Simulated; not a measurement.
# Ir: crystal structure

Iridium (Ir), cubic, space group Fm3̄m (No. 225), with a = 3.872 Å. Cell and atoms were relaxed with PBE.

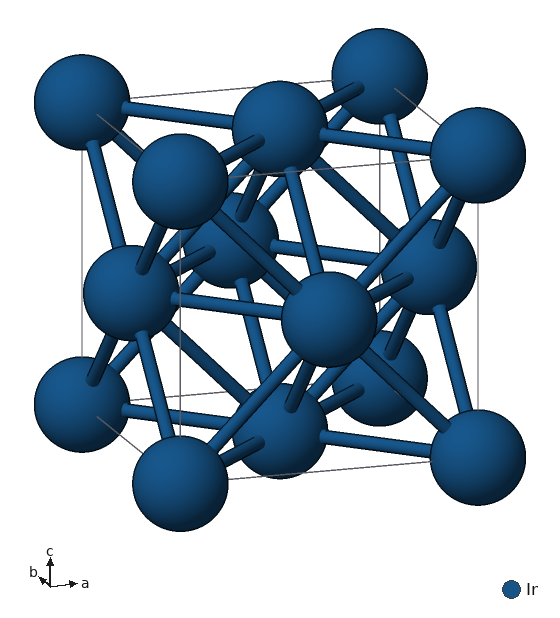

The picture shows more atoms than one cell owns: a corner is shared by eight cells, an edge by four and a face by two. That gives:

| element | place | drawn | share of each | atoms |
| --- | --- | --- | --- | --- |
| Ir | at a corner | 8 | 1/8 | 1 |
| Ir | on a face | 6 | 1/2 | 3 |

So the cell holds 4 Ir.

Its volume is 58.04 Å³ and the atoms in it weigh 768.87 u, so the density is 768.87 × 1.6605 / 58.04 = 22.00 g/cm³.

Cost of the run (cell relaxation, PBE, Ir, 1 atom, k-mesh 16×16×16, cutoff 420 eV): 2.3 s of wall time on 4 threads of Arm Neoverse V2, shared host.
